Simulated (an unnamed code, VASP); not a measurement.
# CsCdCl3 in two plane-wave programs

Aim: how closely do two programs agree when they are given the same cell, functional and k mesh?

Main program and level: unnamed code; plane waves, with VASP 6.6.1 beside it; elastic constants at LDA and relaxation of cell and atoms at r2SCAN.

The database entry behind the starting cell is an old determination (1928), so it need not match the best structure at ambient conditions.

### Step 1. Set-up

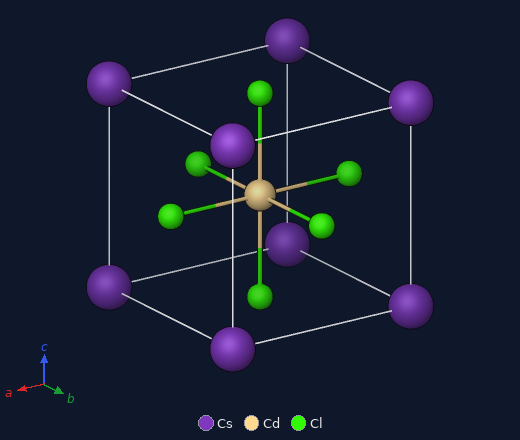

Start, viewed from a free direction; caesium purple, cadmium orange, chlorine green. Some periodic images of atoms are drawn too.

### Step 2. The unnamed code: elastic constants, LDA

The unnamed code runs on its default PAW (the set named soft_2) files.

Elastic constants are differences of stresses under small strains, so they test the stress and the mesh.

The input, input.yaml:

```yaml
crystal:
  lattice:
    - [5.124151842, 0.0, 0.0]
    - [0.0, 5.124151842, 0.0]
    - [0.0, 0.0, 5.124151842]
  atoms:
    - { symbol: Cs, position: [0.0, 0.0, 0.0] }
    - { symbol: Cd, position: [0.5, 0.5, 0.5] }
    - { symbol: Cl, position: [0.5, 0.5, 0.0] }
    - { symbol: Cl, position: [0.5, 0.0, 0.5] }
    - { symbol: Cl, position: [0.0, 0.5, 0.5] }
hamiltonian:
  xc: lda
  pseudopotentials: { kind: paw }
kpoints:
  mp_grid: { grid: [6, 6, 6] }
scf:
  occupations: { method: gaussian, width: 0.03 }
elastic:
  mode: relaxed_ion
  stencil: two_point
output:
  forces: true
  stress: true
```

Command:

```console
$ dft run input.yaml --threads 4 --pin off --max-ram 9216MiB --backend cpu --events-out ev --progress --plain --runs-dir out
```

Numbers of over 12 decimals in the logs are rounded to 6 here.

Output:

```text
Engine: dft, aarch64-unknown-linux-gnu
Pseudopotentials: kind: paw
Pseudopotential: Cs, paw, valence charge 9, recommended cutoff 420 eV (normal), Cs.paw
Pseudopotential: Cd, paw, valence charge 20, recommended cutoff 420 eV (normal), Cd.paw
Pseudopotential: Cl, paw, valence charge 7, recommended cutoff 420 eV (normal), Cl.paw
Functional definition: SPW92
  exchange = slater_x
  correlation = pw_c
Crystal: 5 atoms, lattice volume = 134.545 Å³
Basis set: ecut = 420 eV, 2601 PW (Γ)
Bands: 30, of which v1, the nominal top of the filled ones, is band 25 counted from 1 (24 counted from 0)
Symmetry: 48 space group operations
Space group: Pm-3m (ITA 221), of the structure as read, at distance tolerance 5.1e-5 Å
k-points: 20 of 216
Non-local potential: Cs, projectors of the file, l = 0: 3, l = 1: 2, l = 2: 2, l = 3: 2
Non-local potential: Cd, projectors of the file, l = 0: 3, l = 1: 2, l = 2: 2, l = 3: 1
Non-local potential: Cl, projectors of the file, l = 0: 2, l = 1: 2, l = 2: 2
PAW form: soft (Blöchl's): semilocal exchange-correlation on the pseudo side does not see the compensation charge
PAW frozen core: Cs, regenerated for the run's functional, and the local potential with it (the file was generated under x = pbe(κ = 0.804, μ = 0.219515), c = pbe(β = 0.066725))
PAW frozen core: Cd, regenerated for the run's functional, and the local potential with it (the file was generated under x = pbe(κ = 0.804, μ = 0.219515), c = pbe(β = 0.066725))
PAW frozen core: Cl, regenerated for the run's functional, and the local potential with it (the file was generated under x = pbe(κ = 0.804, μ = 0.219515), c = pbe(β = 0.066725))
PAW one-centre angular grid: Cs, 194 points (default); XC on 64 Gauss nodes
PAW one-centre angular grid: Cd, 590 points (default); XC on 64 Gauss nodes
PAW one-centre angular grid: Cl, 110 points (default); XC on 64 Gauss nodes
Initial density: superposition of atomic densities (neutral atoms: chi_scale 0, normalization atom), corrected by the library's trained network
Initial wavefunctions: pseudopotential atomic-orbital guess
Functional: x = slater, c = lda
SCF iter   1: F=—  HF=-16762.492428 eV  |F-HF|=—  |Δ(HF+E_count)|=         —  Δρ=7.47e-3  dr2=6.91e-2  ethr=1.77e-3  ⟨swp⟩=8.0  Hψ=2803  notcnv=0
preconditioner: auto → Resta (q_TF=auto, 2.313 Å⁻¹)  ε∞=3.7  [insulator: Δε(μ)=1.464 eV  Ē_g=12.585 eV  σ=0.030 eV  W_gap=1.00  n_scr=26 (ndim 8)  ℏωp=20.7 eV  f_vac=0.035  D(μ)=0.00/eV (n_scr^D=0)  ε∞_Penn≈3.7]
SCF iter   2: F=—  HF=-16762.472815 eV  |F-HF|=—  |Δ(HF+E_count)|=   1.96e-2  Δρ=3.41e-3  dr2=1.31e-2  ethr=1.38e-4  ⟨swp⟩=2.5  Hψ=1244  notcnv=0  defer=19
SCF iter   3: F=—  HF=-16762.469115 eV  |F-HF|=—  |Δ(HF+E_count)|=   3.70e-3  Δρ=8.15e-4  dr2=6.03e-4  ethr=2.62e-5  ⟨swp⟩=2.1  Hψ=844  notcnv=0  defer=20
SCF iter   4: F=—  HF=-16762.469057 eV  |F-HF|=—  |Δ(HF+E_count)|=   5.88e-5  Δρ=1.94e-4  dr2=5.02e-5  ethr=1.21e-6  ⟨swp⟩=2.5  Hψ=1008  notcnv=0  defer=20
SCF iter   5: F=—  HF=-16762.469056 eV  |F-HF|=—  |Δ(HF+E_count)|=   8.12e-7  Δρ=5.20e-5  dr2=3.97e-6  ethr=1.00e-7  ⟨swp⟩=2.1  Hψ=1034  notcnv=0  defer=20
SCF iter   6: F=—  HF=-16762.469048 eV  |F-HF|=—  |Δ(HF+E_count)|=   7.64e-6  Δρ=8.84e-6  dr2=2.01e-7  ethr=7.93e-9  ⟨swp⟩=3.0  Hψ=1046  notcnv=0  defer=20
SCF iter   7: F=—  HF=-16762.469048 eV  |F-HF|=—  |Δ(HF+E_count)|=   2.03e-8  Δρ=1.92e-6  dr2=8.15e-9  ethr=4.02e-10  ⟨swp⟩=2.6  Hψ=1042  notcnv=0  defer=20
SCF iter   8: F=—  HF=-16762.469048 eV  |F-HF|=—  |Δ(HF+E_count)|=  9.46e-11  Δρ=3.35e-7  dr2=1.83e-10  ethr=1.63e-11  ⟨swp⟩=2.1  Hψ=961  notcnv=0  defer=20
SCF iter   9: F=—  HF=-16762.469048 eV  |F-HF|=—  |Δ(HF+E_count)|=  4.00e-11  Δρ=6.83e-8  dr2=4.78e-12  ethr=3.66e-13 (applied; sched 1.00e-12)  ⟨swp⟩=2.0  Hψ=948  notcnv=0  defer=20
SCF iter  10: F=-16762.469048 eV  HF=-16762.469048 eV  |F-HF|=3.64e-12  |Δ(HF+E_count)|=  3.64e-12  Δρ=8.63e-9  dr2=7.82e-14  ethr=1.00e-12  ⟨swp⟩=8.4  Hψ=3009  notcnv=0
SCF 1 converged in 10 iterations: F = -16762.469048 eV  dr2 = 7.82e-14
  greatest PAW one-centre occupation: 1.000 electrons in one spin orbital (limit 2), on the Cd atom at site 1 (counted from 0), in its partial waves of l = 0
Crystal: 5 atoms, lattice volume = 134.275 Å³
Symmetry: 16 space group operations
k-points: 40 of 216
Initial density: handed on by an earlier stage of this run
Initial wavefunctions: those handed on with the density
[...]
preconditioner: auto → Resta (q_TF=auto, 2.314 Å⁻¹)  ε∞=3.7  [insulator: Δε(μ)=1.577 eV  Ē_g=12.653 eV  σ=0.030 eV  W_gap=1.00  n_scr=26 (ndim 8)  ℏωp=20.8 eV  f_vac=0.023  D(μ)=0.00/eV (n_scr^D=0)  ε∞_Penn≈3.7]
[...]
SCF 2 converged in 9 iterations: F = -16762.469375 eV  dr2 = 4.20e-14
Crystal: 5 atoms, lattice volume = 134.814 Å³
[...]
preconditioner: auto → Resta (q_TF=auto, 2.313 Å⁻¹)  ε∞=3.7  [insulator: Δε(μ)=1.572 eV  Ē_g=12.639 eV  σ=0.030 eV  W_gap=1.00  n_scr=26 (ndim 8)  ℏωp=20.7 eV  f_vac=0.024  D(μ)=0.00/eV (n_scr^D=0)  ε∞_Penn≈3.7]
[...]
SCF 3 converged in 6 iterations: F = -16762.468470 eV  dr2 = 1.26e-14
Crystal: 5 atoms, lattice volume = 134.544 Å³
Symmetry: 8 space group operations
k-points: 52 of 216
[...]
preconditioner: auto → Resta (q_TF=auto, 2.313 Å⁻¹)  ε∞=3.7  [insulator: Δε(μ)=1.580 eV  Ē_g=12.646 eV  σ=0.030 eV  W_gap=1.00  n_scr=26 (ndim 8)  ℏωp=20.7 eV  f_vac=0.023  D(μ)=0.00/eV (n_scr^D=0)  ε∞_Penn≈3.7]
[...]
SCF iter   5: F=—  HF=-16762.469025 eV  |F-HF|=—  |Δ(HF+E_count)|=  6.18e-11  Δρ=2.22e-7  dr2=4.46e-11  ethr=4.33e-13 (applied; sched 1.00e-12)  ⟨swp⟩=2.0  Hψ=2730  notcnv=0  defer=52
SCF iter   6: F=—  HF=-16762.469025 eV  |F-HF|=—  |Δ(HF+E_count)|=  1.46e-11  Δρ=4.83e-8  dr2=2.68e-12  ethr=8.92e-14 (applied; sched 1.00e-12)  ⟨swp⟩=2.0  Hψ=2663  notcnv=0  defer=52
SCF iter   7: F=—  HF=-16762.469025 eV  |F-HF|=—  |Δ(HF+E_count)|=    0.00e0  Δρ=9.43e-9  dr2=1.80e-13  ethr=5.37e-15 (applied; sched 1.00e-12)  ⟨swp⟩=2.6  Hψ=2893  notcnv=0  defer=52
SCF iter   8: F=-16762.469025 eV  HF=-16762.469025 eV  |F-HF|=3.64e-12  |Δ(HF+E_count)|=    0.00e0  Δρ=2.69e-9  dr2=1.38e-14  ethr=1.00e-12  ⟨swp⟩=4.0  Hψ=5315  notcnv=0
SCF 4 converged in 8 iterations: F = -16762.469025 eV  dr2 = 1.38e-14
iter 1 solved again at ethr=1.00e-12 eV; its pass at ethr=3.10e-3 eV (dr2=1.20e-10 eV) is discarded
SCF iter   1: F=—  HF=-16762.469025 eV  |F-HF|=—  |Δ(HF+E_count)|=         —  Δρ=1.65e-6  dr2=1.17e-10  ethr=1.00e-12  ⟨swp⟩=3.0  Hψ=8340  notcnv=0  defer=52
SCF iter   2: F=—  HF=-16762.469025 eV  |F-HF|=—  |Δ(HF+E_count)|=   3.60e-9  Δρ=8.30e-7  dr2=2.95e-11  ethr=2.33e-13 (applied; sched 1.00e-12)  ⟨swp⟩=1.6  Hψ=2042  notcnv=0  defer=52
SCF iter   3: F=—  HF=-16762.469025 eV  |F-HF|=—  |Δ(HF+E_count)|=   1.23e-9  Δρ=6.40e-8  dr2=1.35e-12  ethr=5.90e-14 (applied; sched 1.00e-12)  ⟨swp⟩=1.0  Hψ=1509  notcnv=0  defer=52
SCF iter   4: F=—  HF=-16762.469025 eV  |F-HF|=—  |Δ(HF+E_count)|=  3.64e-12  Δρ=1.49e-8  dr2=1.49e-13  ethr=2.70e-15 (applied; sched 1.00e-12)  ⟨swp⟩=2.1  Hψ=2779  notcnv=0  defer=52
SCF iter   5: F=-16762.469025 eV  HF=-16762.469025 eV  |F-HF|=3.64e-12  |Δ(HF+E_count)|=    0.00e0  Δρ=1.78e-9  dr2=5.92e-15  ethr=1.00e-12  ⟨swp⟩=4.0  Hψ=4755  notcnv=0
SCF 5 converged in 5 iterations: F = -16762.469025 eV  dr2 = 5.92e-15
SCF converged after 10 iterations
Free energy (F): -16762.469048 eV
Harris-Foulkes:  -16762.469048 eV  (|F-HF|=3.64e-12)
Internal energy: -16762.469048 eV  (E = F + TS)
E sigma→0 (E₀):  -16762.469048 eV
Fermi energy:    5.079415 eV
--- Per-component energies (eV) ---
  E_band       = -607.154687
  E_kinetic    = 1132.665207
  E_local      = -5561.028334  (includes V_loc(G=0)·N_el)
  E_nonlocal   = 166.137384
  E_hartree    = 2464.899822
  E_xc         = -666.616886
  E_vxc        = -713.086178  (∫ρ·V_xc dr)
  E_paw        = -10727.648823  (= ΣΔE_a)
  E_vpaw       = -561.642720  (= ΣTr[D̂ρ^β])
  E_aug_tail   = 0.000306  (compensation charges beyond the density's cutoff)
  E_ewald      = -3572.486325
  E_core_change = 1.608600  (= ΣΔE_core)
  E_smearing   = -0.000000  (= −TS)
  E_closure    = -0.000000  (closes the sum)
  Σ components = -16762.469048   (vs F -16762.469048, Δ=0.00e0)
--- Forces (eV/Å), atoms counted from 1 ---
  atom   1  Cs    -0.00000000    -0.00000000     0.00000000
  atom   2  Cd     0.00000000    -0.00000000    -0.00000000
  atom   3  Cl     0.00000000    -0.00000000    -0.00000000
  atom   4  Cl    -0.00000000    -0.00000000     0.00000000
  atom   5  Cl     0.00000000    -0.00000000     0.00000000
  max |Σ_I F_I| component: 1.22e-28 eV/Å
--- Stress (GPa, compression-positive) ---
       -0.269368      -0.000000       0.000000
        0.000000      -0.269368       0.000000
       -0.000000       0.000000      -0.269368
  P = ⅓ Tr σ = -0.2694 GPa (-2.694 kbar)
--- Band table (eV; the first three rows and the last of 20) ---
  k-point 0: bands = [... 21 lower, 3.1969, 3.5797, 3.5797, 3.5797, 5.8692, 9.8389, 10.0177, 10.0177, ... 1 higher]
  k-point 1: bands = [... 21 lower, 3.1732, 3.2762, 3.5293, 3.5293, 6.4722, 10.1833, 10.3154, 10.3358, ... 1 higher]
  k-point 2: bands = [... 21 lower, 3.1650, 3.1650, 3.3998, 3.3998, 7.8012, 10.8188, 11.0107, 11.3600, ... 1 higher]
  k-point 19: bands = [... 21 lower, 3.8944, 3.8944, 4.2892, 4.2892, 9.8857, 9.8857, 9.8857, 11.4972, ... 1 higher]
--- Elastic constants: 2 strain directions × 2 members + reference (group order 48) ---
  dense FFT box of the reference and of every strained cell: 36×36×36
  strains applied: 11, 23; error gains: componentwise 1.00 (the most a stress slope's error grows in a printed constant), spectral 1.73 (1 for all six strains in a standard setting)
  C = ∂σ_k/∂η_j (tension-positive GPa; Voigt order 11 22 33 23 13 12):
        74.997     24.556     24.556     -0.000     -0.000     -0.000
        24.556     74.997     24.556     -0.000     -0.000     -0.000
        24.556     24.556     74.997     -0.000     -0.000     -0.000
        -0.000     -0.000     -0.000     14.491      0.000      0.000
        -0.000     -0.000      0.000      0.000     14.491      0.000
        -0.000      0.000      0.000      0.000      0.000     14.491
  reference stress σ⁰ (GPa):      0.269      0.269      0.269     -0.000      0.000      0.000
  C* (energy form; C + prestress term) asymmetry max|C*_kj − C*_jk| = 1.776e-14 GPa — a small one proves nothing (zero by symmetry where the batch's group is 432, −43m or m−3m); a large one is finite-difference/SCF noise where every solve meets its electron count
  moduli (Voigt/Reuss/Hill, GPa): K = 41.37/41.37/41.37   G = 18.78/17.46/18.12   E = 47.44   ν = 0.309
  mechanically stable: yes (min eigenvalue of sym C = 14.49 GPa)
  strain η (Voigt 11):  stress-route row diagonal C_11 = 75.00 GPa, energy-path curvature d²(F+E_count+ΔE)/dδ²/Ω₀ = 75.00 GPa
         δ    σ_11 (GPa)             F (eV)   n_scf  n_hpsi   n_pw
    -2.000e-3       0.1177      -16762.4693753       9   24775   2642   relax 0 steps, max|allowed force component| 8.08e-29 eV/Å
     2.000e-3       0.4177      -16762.4684696       6   19792   2666   relax 0 steps, max|allowed force component| 1.01e-29 eV/Å
  strain η (Voigt 23):  stress-route row diagonal C_44 = 14.49 GPa, energy-path curvature d²(F+E_count+ΔE)/dδ²/Ω₀ = 14.36 GPa
         δ    σ_23 (GPa)             F (eV)   n_scf  n_hpsi   n_pw
    -2.000e-3      -0.0290      -16762.4690245       8   29133   2650   relax 0 steps, max|allowed force component| 8.01e-29 eV/Å
     2.000e-3       0.0290      -16762.4690245       5   20373   2650   relax 0 steps, max|allowed force component| 7.86e-29 eV/Å
```

Run time: 13 s. Hardware: 4 threads of Arm Neoverse V1, shared host; peak memory 0.55 GiB.

The column dr2 measures how far the density is from self-consistency, as an energy; F and HF (Harris–Foulkes) agree once it is small.

The run ends at a pressure of -0.27 GPa.

(Continued in part 2 of 3.)

[Lines on the potential files, build, host, timing and source positions are cut from VASP's logs without a mark.]

[Logs are printed without paths, hosts, clocks, repeated set-up lines and the standing remarks that a program may print on its own settings, such as how far it seeks lower states.]

[Hosts, paths, dates, database ids (printed as entryN), source tags and the programs' standing remarks are cut or masked in the printed files.]
